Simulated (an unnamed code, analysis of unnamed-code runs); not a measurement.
## Charge state 0 of Bi_Al in AlN (P6_3mc)

Wanted: the geometry of Bi_Al at charge 0 in AlN (P6_3mc), and the states that it brings. We take a cell of 72 host atoms with 1 Al taken out and 1 Bi put in.

Program: the unnamed code. Level of theory: plane-wave PAW DFT, PBE; relaxation and single points of a defect supercell. Results are calculated unless marked as measured.

### Step 1. Set-up

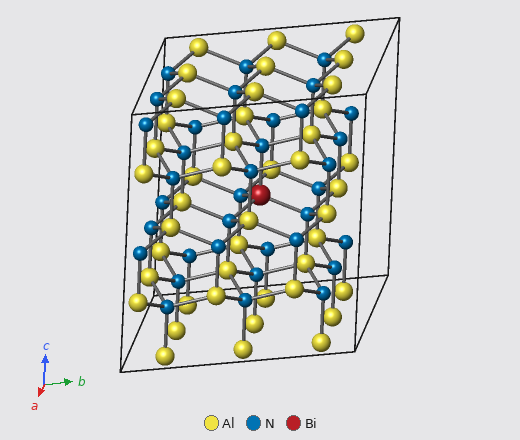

Start, viewed slightly off an axis; aluminium yellow, nitrogen blue, bismuth red. Some periodic images of atoms are drawn too.

The cell holds 72 atoms: 35 Al, 36 N and 1 Bi. Its edges and angles: a = 9.389 Å, b = 9.389 Å, c = 10.035 Å, α = 90.0°, β = 90.0°, γ = 120.0°. It derives from AlN (space group P6_3mc). Nearest the centre at fractional (0.444, 0.556, 0.500): Bi34 at 0.00 Å, N11 at 1.90 Å, N43 at 1.90 Å, N35 at 1.90 Å, N40 at 1.91 Å, Al9 at 3.09 Å, Al13 at 3.09 Å, Al41 at 3.09 Å.

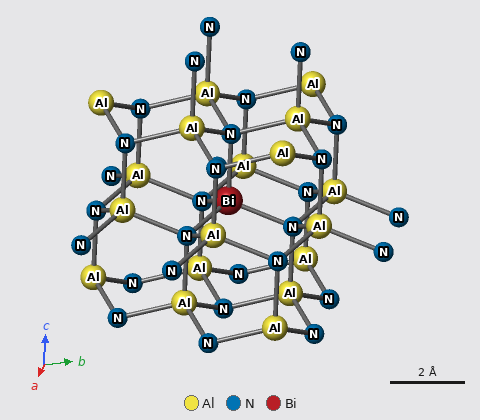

The atoms within 5 Å of the centre.

Structure file:

```xyz
72
Lattice="9.3893 0.0000 0.0000 -4.6946 8.1313 0.0000 0.0000 0.0000 10.0348" Properties=species:S:1:pos:R:3 pbc="T T T"
Al    1.5649    0.9035    2.5049
Al    0.0000    1.8070    5.0136
N     1.5649    0.9035    4.4192
N     0.0000    1.8070    1.9104
Al    1.5649    0.9035    7.5223
Al    0.0000    1.8070   10.0310
N     1.5649    0.9035    9.4366
N     0.0000    1.8070    6.9279
Al    0.0000    3.6139    2.5049
Al   -1.5649    4.5174    5.0136
N     0.0000    3.6139    4.4192
N    -1.5649    4.5174    1.9104
Al    0.0000    3.6139    7.5223
Al   -1.5649    4.5174   10.0310
N     0.0000    3.6139    9.4366
N    -1.5649    4.5174    6.9279
Al   -1.5649    6.3244    2.5049
Al   -3.1298    7.2279    5.0136
N    -1.5649    6.3244    4.4192
N    -3.1298    7.2279    1.9104
Al   -1.5649    6.3244    7.5223
Al   -3.1298    7.2279   10.0310
N    -1.5649    6.3244    9.4366
N    -3.1298    7.2279    6.9279
Al    4.6946    0.9035    2.5049
Al    3.1298    1.8070    5.0136
N     4.6946    0.9035    4.4192
N     3.1298    1.8070    1.9104
Al    4.6946    0.9035    7.5223
Al    3.1298    1.8070   10.0310
N     4.6946    0.9035    9.4366
N     3.1298    1.8070    6.9279
Al    3.1298    3.6139    2.5049
Bi    1.5649    4.5174    5.0136
N     3.1298    3.6139    4.4192
N     1.5649    4.5174    1.9104
Al    3.1298    3.6139    7.5223
Al    1.5649    4.5174   10.0310
N     3.1298    3.6139    9.4366
N     1.5649    4.5174    6.9279
Al    1.5649    6.3244    2.5049
Al    0.0000    7.2279    5.0136
N     1.5649    6.3244    4.4192
N     0.0000    7.2279    1.9104
Al    1.5649    6.3244    7.5223
Al    0.0000    7.2279   10.0310
N     1.5649    6.3244    9.4366
N     0.0000    7.2279    6.9279
Al    7.8244    0.9035    2.5049
Al    6.2595    1.8070    5.0136
N     7.8244    0.9035    4.4192
N     6.2595    1.8070    1.9104
Al    7.8244    0.9035    7.5223
Al    6.2595    1.8070   10.0310
N     7.8244    0.9035    9.4366
N     6.2595    1.8070    6.9279
Al    6.2595    3.6139    2.5049
Al    4.6946    4.5174    5.0136
N     6.2595    3.6139    4.4192
N     4.6946    4.5174    1.9104
Al    6.2595    3.6139    7.5223
Al    4.6946    4.5174   10.0310
N     6.2595    3.6139    9.4366
N     4.6946    4.5174    6.9279
Al    4.6946    6.3244    2.5049
Al    3.1298    7.2279    5.0136
N     4.6946    6.3244    4.4192
N     3.1298    7.2279    1.9104
Al    4.6946    6.3244    7.5223
Al    3.1298    7.2279   10.0310
N     4.6946    6.3244    9.4366
N     3.1298    7.2279    6.9279
```

The host's dielectric constants go in as inputs: (4.49, 4.49, 4.72) for the electrons alone, (8.15, 8.15, 9.65) with the ions, computed on the host (DFPT, PBEsol, on the r2SCAN cell), and a cell off the functional's own equilibrium shifts the ionic part.

The cell's shortest repeat is 9.4 Å.

### Step 2. Geometry, PBE

Random displacements of about 0.05 Å break the site symmetry at the start, so that the relaxation can reach a distorted minimum if there is one. Forces are taken at the zone centre alone.

q0.relax_smeared/input.yaml reads:

```yaml
crystal:
  lattice:
    - [3.12975696, 3.0e-08, 0.0]
    - [-1.5648785, 2.71044902, 0.0]
    - [0.0, 0.0, 5.0174033]
  atoms:
    - { symbol: Al, position: [0.66666667, 0.33333333, 0.49923537] }
    - { symbol: Al, position: [0.33333333, 0.66666667, 0.99923537] }
    - { symbol: "N", position: [0.66666667, 0.33333333, 0.88076463] }
    - { symbol: "N", position: [0.33333333, 0.66666667, 0.38076463] }
  supercell: [3, 3, 2]
  defects: [{ substitution: { at: 33, symbol: Bi } }]
basis:
  ecutwfc: 420
  xc_grid: 2
hamiltonian:
  xc: pbe
  pseudopotentials: { kind: paw, paw: { folder: soft_1 } }
kpoints:
  mp_grid: { grid: [1, 1, 1] }
scf:
  occupations: { method: fermi_dirac, width: 0.01 }
  max_iter: 80
output:
  forces: true
  charged_corrections: { epsilon: [4.49, 4.49, 4.72], static_epsilon: [8.15, 8.15, 9.65] }
relax:
  f_tol: 0.01
  max_steps: 80
  random_displacement: { amplitude: 0.05, seed: 1998 }
checkpoint:
  write: "../q0.relax_smeared.run"
  compress: false
  write_wavefunctions: true
  write_every: 100000
```

Launch:

```
dft run input.yaml --threads 4 --pin off --max-ram 7536MiB --backend cpu --events-out ev --progress --plain --runs-dir out
```

Numbers of over 12 decimals in the logs are rounded to 6 here.

The log of the run:

```text
[... repeated set-up lines and file paths are left out, and long positions are rounded to six places ...]
Engine: dft, aarch64-unknown-linux-gnu
Pseudopotentials: kind: paw
Pseudopotential: Al, paw, valence charge 3, recommended cutoff 420 eV (normal), soft_1/Al.paw
Pseudopotential: N, paw, valence charge 5, recommended cutoff 420 eV (normal), soft_1/N.paw
Pseudopotential: Bi, paw, valence charge 15, recommended cutoff 420 eV (normal), soft_1/Bi.paw
Functional definition: PBE
  parameter kappa = 0.804
  parameter beta = 0.066725
  exchange = pbe_x(kappa = kappa, mu = beta*pi^2/3)
  correlation = pbe_c(beta = beta)
Crystal: 72 atoms, lattice volume = 766.132 Å³
Basis set: ecut = 420 eV, 14913 PW (Γ), exchange–correlation on 128×128×144 points (8 copies of the dense FFT grid, shifted against one another)
Bands: 222, of which v1, the nominal top of the filled ones, is band 150 counted from 1 (149 counted from 0)
Symmetry: 1 space group operations
k-points: 1
Non-local potential: Al, projectors of the file, l = 0: 2, l = 1: 2, l = 2: 1
Non-local potential: N, projectors of the file, l = 0: 2, l = 1: 2, l = 2: 1
Non-local potential: Bi, projectors of the file, l = 0: 2, l = 1: 2, l = 2: 2, l = 3: 1
PAW form: soft (Blöchl's): semilocal exchange-correlation on the pseudo side does not see the compensation charge
PAW one-centre angular grid: Al, 110 points (default); XC on 64 Gauss nodes
PAW one-centre angular grid: N, 110 points (default); XC on 64 Gauss nodes
PAW one-centre angular grid: Bi, 590 points (default); XC on 64 Gauss nodes
Initial density: superposition of atomic densities (chi_scale 0.1, normalization cell, long waves kept (reshape's long-wave potential 0.15 eV rms))
Initial wavefunctions: pseudopotential atomic-orbital guess
Functional: x = pbe(κ = 0.804, μ = 0.219515), c = pbe(β = 0.066725)
SCF iter   1: F=—  HF=-45170.215862 eV  |F-HF|=—  |Δ(HF+E_count)|=         —  Δρ=1.39e-1  dr2=1.79e2  ethr=3.10e-3  ⟨swp⟩=6.0  Hψ=1014  notcnv=0  defer=11
preconditioner: auto → Resta (q_TF=auto, 2.334 Å⁻¹)  ε∞=3.6  [insulator: Δε(μ)=1.484 eV  Ē_g=14.049 eV  σ=0.010 eV  W_gap=1.00  n_scr=162 (ndim 8)  ℏωp=22.8 eV  f_vac=0.000  D(μ)=0.00/eV (n_scr^D=0)  ε∞_Penn≈3.6]
SCF iter   2: F=—  HF=-45123.691643 eV  |F-HF|=—  |Δ(HF+E_count)|=    4.65e1  Δρ=5.18e-2  dr2=2.49e1  ethr=3.10e-3  ⟨swp⟩=3.0  Hψ=409  notcnv=0  defer=68
SCF iter   3: F=—  HF=-45117.180641 eV  |F-HF|=—  |Δ(HF+E_count)|=    6.51e0  Δρ=1.61e-2  dr2=1.44e0  ethr=3.10e-3  ⟨swp⟩=3.0  Hψ=383  notcnv=0  defer=68
SCF iter   4: F=—  HF=-45117.093422 eV  |F-HF|=—  |Δ(HF+E_count)|=   8.72e-2  Δρ=1.50e-3  dr2=1.56e-2  ethr=4.79e-4  ⟨swp⟩=3.0  Hψ=301  notcnv=0  defer=68
SCF iter   5: F=—  HF=-45117.104950 eV  |F-HF|=—  |Δ(HF+E_count)|=   1.15e-2  Δρ=4.37e-4  dr2=1.27e-3  ethr=5.19e-6  ⟨swp⟩=2.0  Hψ=308  notcnv=0  defer=68
SCF iter   6: F=—  HF=-45117.105807 eV  |F-HF|=—  |Δ(HF+E_count)|=   8.57e-4  Δρ=1.03e-4  dr2=7.68e-5  ethr=4.24e-7  ⟨swp⟩=2.0  Hψ=372  notcnv=0  defer=68
SCF iter   7: F=—  HF=-45117.105827 eV  |F-HF|=—  |Δ(HF+E_count)|=   1.98e-5  Δρ=2.73e-5  dr2=4.57e-6  ethr=2.56e-8  ⟨swp⟩=2.0  Hψ=298  notcnv=0  defer=68
SCF iter   8: F=-45117.105826 eV  HF=-45117.105826 eV  |F-HF|=4.62e-8  |Δ(HF+E_count)|=   3.07e-7  Δρ=5.52e-6  dr2=1.75e-7  ethr=8.33e-10  ⟨swp⟩=4.0  Hψ=635  notcnv=0
SCF 1 converged in 8 iterations: F = -45117.105826 eV  dr2 = 1.75e-7
  greatest PAW one-centre occupation: 0.990 electrons in one spin orbital (limit 2), on the Bi atom at site 33 (counted from 0), in its partial waves of l = 2
relax step   1: F+E_penalty+E_count = -45117.10582625 eV  Δ(F+E_penalty+E_count) = +0.000e0 eV  max|allowed force component| = 9.888e0 eV/Å  Δτ_max = 0.0000 Å  (8 SCF iters, dr2 threshold 2.50e-6 eV, accepted)
[... the SCF cycles and remarks between the steps are left out from here to the last step ...]
relax step   2: F+E_penalty+E_count = -45122.59481762 eV  Δ(F+E_penalty+E_count) = -5.489e0 eV  max|allowed force component| = 4.288e0 eV/Å  Δτ_max = 0.1961 Å  (6 SCF iters, dr2 threshold 1.00e-4 eV, accepted)
relax step   3: F+E_penalty+E_count = -45124.59596982 eV  Δ(F+E_penalty+E_count) = -2.001e0 eV  max|allowed force component| = 8.312e-1 eV/Å  Δτ_max = 0.1981 Å  (6 SCF iters, dr2 threshold 1.00e-4 eV, accepted)
relax step   4: F+E_penalty+E_count = -45124.73469000 eV  Δ(F+E_penalty+E_count) = -1.387e-1 eV  max|allowed force component| = 2.421e-1 eV/Å  Δτ_max = 0.1501 Å  (6 SCF iters, dr2 threshold 4.32e-5 eV, accepted)
relax step   5: F+E_penalty+E_count = -45124.76837814 eV  Δ(F+E_penalty+E_count) = -3.369e-2 eV  max|allowed force component| = 2.080e-1 eV/Å  Δτ_max = 0.0853 Å  (6 SCF iters, dr2 threshold 3.66e-6 eV, accepted)
relax step   6: F+E_penalty+E_count = -45124.78044500 eV  Δ(F+E_penalty+E_count) = -1.207e-2 eV  max|allowed force component| = 9.539e-2 eV/Å  Δτ_max = 0.0616 Å  (6 SCF iters, dr2 threshold 3.67e-6 eV, accepted)
relax step   7: F+E_penalty+E_count = -45124.78144360 eV  Δ(F+E_penalty+E_count) = -9.986e-4 eV  max|allowed force component| = 1.430e-2 eV/Å  Δτ_max = 0.0152 Å  (6 SCF iters, dr2 threshold 1.91e-6 eV, accepted)
SCF iter   1: F=—  HF=-45124.782391 eV  |F-HF|=—  |Δ(HF+E_count)|=         —  Δρ=6.80e-5  dr2=6.04e-5  ethr=1.95e-7  ⟨swp⟩=4.0  Hψ=509  notcnv=0  defer=68
SCF iter   2: F=—  HF=-45124.781468 eV  |F-HF|=—  |Δ(HF+E_count)|=   9.23e-4  Δρ=3.20e-5  dr2=1.42e-5  ethr=2.01e-8  ⟨swp⟩=2.0  Hψ=364  notcnv=0  defer=68
SCF iter   3: F=—  HF=-45124.781464 eV  |F-HF|=—  |Δ(HF+E_count)|=   3.73e-6  Δρ=5.78e-6  dr2=4.23e-7  ethr=4.73e-9  ⟨swp⟩=2.0  Hψ=302  notcnv=0  defer=68
iter 4 did not close the SCF: its close was put off for the readings that it lacked (scf_convergence_deferred on its scf_iter line)
SCF iter   4: F=-45124.781464 eV  HF=-45124.781464 eV  |F-HF|=1.86e-8  |Δ(HF+E_count)|=   7.88e-8  Δρ=1.49e-6  dr2=3.12e-8  ethr=1.41e-10  ⟨swp⟩=2.0  Hψ=213  notcnv=0  defer=68
iter 5 did not close the SCF: its close was put off for the readings that it lacked (scf_convergence_deferred on its scf_iter line)
SCF iter   5: F=-45124.781464 eV  HF=-45124.781464 eV  |F-HF|=6.55e-10  |Δ(HF+E_count)|=   5.58e-9  Δρ=4.88e-7  dr2=1.81e-9  ethr=1.04e-11  ⟨swp⟩=2.0  Hψ=263  notcnv=0  defer=68
SCF iter   6: F=-45124.781464 eV  HF=-45124.781464 eV  |F-HF|=8.73e-11  |Δ(HF+E_count)|=  1.31e-10  Δρ=1.50e-7  dr2=1.70e-10  ethr=1.00e-12  ⟨swp⟩=1.0  Hψ=508  notcnv=0
SCF 8 converged in 6 iterations: F = -45124.781464 eV  dr2 = 1.70e-10
relax step   8: F+E_penalty+E_count = -45124.78146402 eV  Δ(F+E_penalty+E_count) = -2.042e-5 eV  max|allowed force component| = 6.413e-3 eV/Å  Δτ_max = 0.0022 Å  (6 SCF iters, accepted)
NSCF: frozen V_eff on 1 k-points
the band table was solved once a step of the walk had ended and its energy, with any forces and stress, was formed, with the checks that follow a solve (1098 applications of the Hamiltonian). They found nothing against the state; [...]
SCF converged after 6 iterations
Free energy (F): -45124.781464 eV
Harris-Foulkes:  -45124.781464 eV  (|F-HF|=8.73e-11)
Internal energy: -45124.781464 eV  (E = F + TS)
E sigma→0 (E₀):  -45124.781464 eV
Fermi energy:    10.170831 eV
--- Per-component energies (eV) ---
  E_band       = 484.269084
  E_kinetic    = 5878.548081
  E_local      = -9158.019826  (includes V_loc(G=0)·N_el)
  E_nonlocal   = 1999.183622
  E_hartree    = 3437.013023
  E_xc         = -3680.846900
  E_vxc        = -3954.896671  (∫ρ·V_xc dr)
  E_paw        = -31714.125912  (= ΣΔE_a)
  E_vpaw       = -1154.603784  (= ΣTr[D̂ρ^β])
  E_aug_tail   = 0.031743  (compensation charges beyond the density's cutoff)
  E_ewald      = -11886.565295
  E_smearing   = -0.000000  (= −TS)
  E_closure    = -0.000000  (closes the sum)
  Σ components = -45124.781464   (vs F -45124.781464, Δ=0.00e0)
--- Forces (eV/Å), atoms counted from 1 ---
  atom   1  Al     0.00003214    -0.00027312    -0.00024783
  atom   2  Al     0.00002084     0.00001140     0.00058206
  [... 6 atoms left out ...]
  atom   9  Al    -0.00110388    -0.00068675    -0.00089581
  [... 1 atom left out ...]
  atom  11  N     -0.00094615    -0.00057754     0.00038394
  [... 1 atom left out ...]
  atom  13  Al     0.00188691     0.00111219     0.00206322
  [... 19 atoms left out ...]
  atom  33  Al     0.00108747    -0.00072607    -0.00080885
  atom  34  Bi    -0.00005107     0.00019764     0.00026382
  atom  35  N      0.00093953    -0.00047883     0.00022552
  [... 4 atoms left out ...]
  atom  40  N     -0.00006843    -0.00001512    -0.00173856
  atom  41  Al    -0.00002992     0.00129043    -0.00104060
  [... 1 atom left out ...]
  atom  43  N      0.00008423     0.00098224     0.00031875
  [... 1 atom left out ...]
  atom  45  Al    -0.00001239    -0.00235186     0.00215798
  [... 27 atoms left out ...]
  max |Σ_I F_I| component: 1.55e-4 eV/Å
--- Band table (eV) ---
  k-point 0: bands = ["-14.1529", "-14.1529", "-14.0977", "-14.0624", [... 214 left out ...] "17.7582", "17.8968", "17.8968", "17.9638"]
--- Relaxed structure (8 steps of the walk, 8 accepted, 0 SCFs on fresh bases) ---
  F+E_penalty+E_count = -45124.78146402 eV   max|allowed force component| = 6.413e-3 eV/Å
  atoms:
    - { symbol: Al, position: [0.222210, 0.109210, 0.248784] }
    - { symbol: Al, position: [0.106759, 0.218071, 0.497062] }
    [... 6 atoms left out ...]
    - { symbol: Al, position: [0.219293, 0.441810, 0.236543] }
    [... 1 atom left out ...]
    - { symbol: N, position: [0.194114, 0.429220, 0.424497] }
    [... 1 atom left out ...]
    - { symbol: Al, position: [0.215648, 0.439988, 0.763485] }
    [... 19 atoms left out ...]
    - { symbol: Al, position: [0.557728, 0.441810, 0.236543] }
    - { symbol: Bi, position: [0.444916, 0.554617, 0.510622] }
    - { symbol: N, position: [0.570318, 0.429218, 0.424497] }
    [... 4 atoms left out ...]
    - { symbol: N, position: [0.444916, 0.554622, 0.756272] }
    - { symbol: Al, position: [0.557727, 0.780244, 0.236545] }
    [... 1 atom left out ...]
    - { symbol: N, position: [0.570316, 0.805422, 0.424499] }
    [... 1 atom left out ...]
    - { symbol: Al, position: [0.559551, 0.783892, 0.763484] }
    [... 27 atoms left out ...]
```

The job ended after 26 s (4 threads of Arm Neoverse V2, shared host; peak memory 0.89 GiB).

Step by step:

```
step  energy less that of the first step (eV)  largest force component (eV/Å)
   1                                   0.0000                          9.8877
   2                                  -5.4890                          4.2877
   3                                  -7.4901                          0.8312
   4                                  -7.6289                          0.2421
   5                                  -7.6626                          0.2080
   6                                  -7.6746                          0.0954
   7                                  -7.6756                          0.0143
   8                                  -7.6756                          0.0064
```

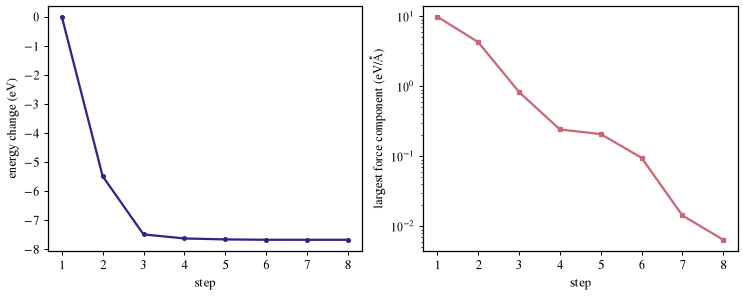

Energy and largest force along the relaxation.

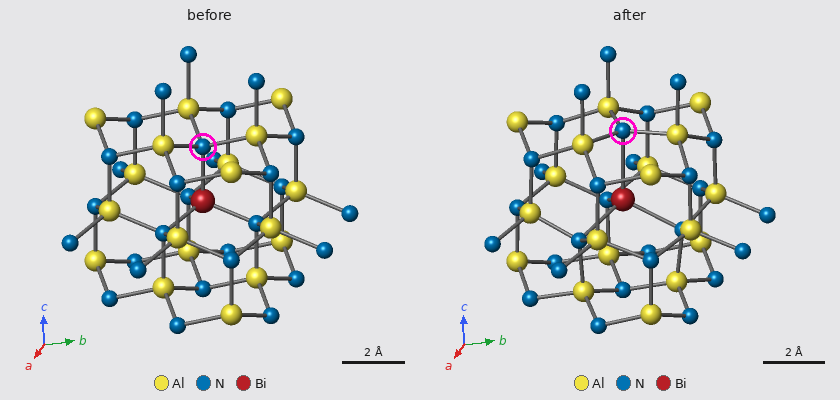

Before and after: the atoms that start within 5 Å of the centre. N40, which moves most, is ringed if it is among them.

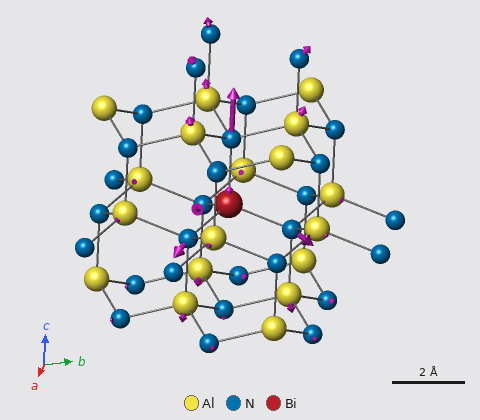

Displacements in the relaxation from the typed sites near the centre, exaggerated, the mean shift taken out; the longest in the cell stands for 0.66 Å.

The atoms that moved most (Å, from the sites as typed, ahead of the random displacement, the mean shift of all atoms taken out):

```csv
atom,dx,dy,dz,length
N40,0.000,0.000,0.664,0.664
N35,0.201,-0.116,-0.157,0.280
N11,-0.201,-0.116,-0.157,0.280
N43,0.000,0.232,-0.157,0.280
Al13,-0.050,-0.029,0.142,0.153
Al37,0.050,-0.029,0.142,0.153
Al45,0.000,0.057,0.142,0.153
Al38,0.000,0.000,-0.149,0.149
```

The largest force component ends at 0.0064 eV/Å, within the tolerance of 0.01 eV/Å. The energy fell by 7.68 eV, counted from the randomly displaced start.

Neighbours of Bi34 at the end:

| atom | distance (Å) |
| --- | --- |
| N11 | 2.215 |
| N35 | 2.215 |
| N43 | 2.215 |
| N40 | 2.465 |
| Al37 | 3.149 |
| Al13 | 3.149 |
| Al45 | 3.149 |
| Al26 | 3.170 |
| Al2 | 3.170 |
| Al58 | 3.170 |
| Al10 | 3.170 |
| Al66 | 3.170 |
| Al42 | 3.170 |

[end of part 1 of 2]

[Logs are printed without paths, hosts, clocks, repeated set-up lines and the standing remarks that a program may print on its own settings, such as how far it seeks lower states.]

[Hosts, paths, dates, database ids (printed as entryN), source tags and the programs' standing remarks are cut or masked in the printed files.]

[A defect's name tells the site on which it was built; relaxed atoms can leave that site.]

[For some hosts the program warned that the k-mesh of the response run may be too coarse for force constants and the static dielectric constant; such warnings are not shown here.]
